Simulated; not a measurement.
# 1T-PtSe₂ monolayer: density of states by element and shell

1T-PtSe₂ monolayer, a = 3.724 Å in the plane. Calculated with the PBE functional (a plane-wave cutoff of 420 eV and 12 × 12 × 1 k-points). The curves are smoothed (Gaussian, σ = 0.14 eV). Zero is the top of the valence band.

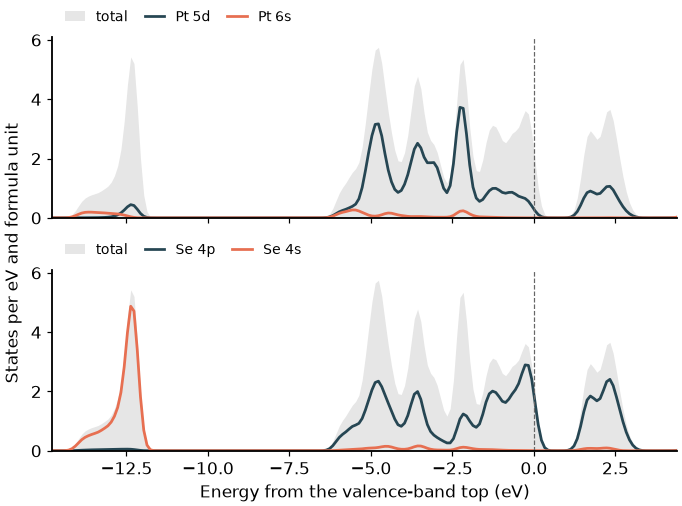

## Questions

1. What are the lowest empty states made of?
2. Which shell gives the states between −14.2 and −12.0 eV, and how many electrons per formula unit do they hold?
3. Which shell makes up most of the top of the valence band?

## Answers

1. Mainly Se 4p (65 %) with Pt 5d (30 %), counted over 1.5 eV from the edge.
2. Mainly Se 4s (85 %); 4 electrons.
3. Mostly Se 4p (75 %) with Pt 5d (23 %), counted over the uppermost 1 eV.

PBE as a rule gives too small a gap. Spin–orbit coupling is left out; with Pt it would split and shift some states.

Measured cost: 10 s on 2 threads of Arm Neoverse V1, shared host (SCF, states at listed k-points, fields at the nuclei and DOS, PBE, PtSe2, 3 atoms, k-mesh 12×12×1, cutoff 420 eV).
